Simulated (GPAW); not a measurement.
# Momentum dependence of losses in AlAs

AlAs in the cubic space group F4̄3m; a = 5.661 Å. GPAW computed the loss function with PBE in the random-phase approximation, with local fields, on 11 × 11 × 11 k-points and with Lorentzian lines of 0.30 eV full width. Each curve belongs to one momentum that the fast electron hands over, and is widened by a Gaussian of 0.8 eV, much as a spectrometer would do.

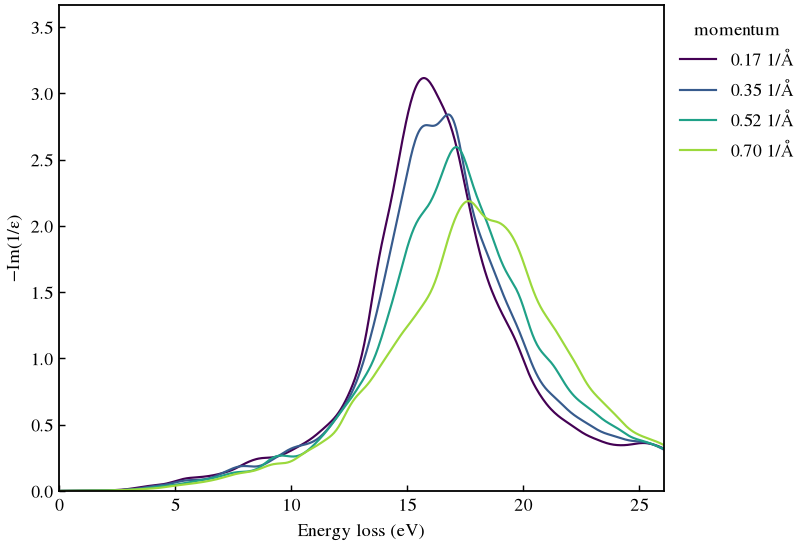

| momentum (1/Å) | highest point (eV) | its height |
| --- | --- | --- |
| 0.17 | 15.7 | 3.11 |
| 0.35 | 16.8 | 2.84 |
| 0.52 | 17.1 | 2.59 |
| 0.70 | 17.7 | 2.19 |

The highest point moves up with momentum, from 15.7 to 17.7 eV. Such a step can come from weight that passes from one maximum to another, rather than from one excitation that shifts. The momentum points along a body diagonal of the cube.

Small ripples in the curves can come from the mesh.

Measured cost of this study's runs, whether or not they are used above (GPAW, PBE, AlAs, 2 atoms, cutoff 500 eV), all on 1 thread of Intel Xeon 6975P-C (Granite Rapids), shared host:

| run | k-mesh | local-field cutoff | wall time |
| --- | --- | --- | --- |
| SCF | 7×7×7 | – | 3.1 s |
| states at fixed density | 11×11×11 | – | 24 s |
| loss spectrum | 11×11×11 | 50 eV | 24 s |

Each time is that of one step. Some steps read the files of earlier runs, which need not all be listed here.
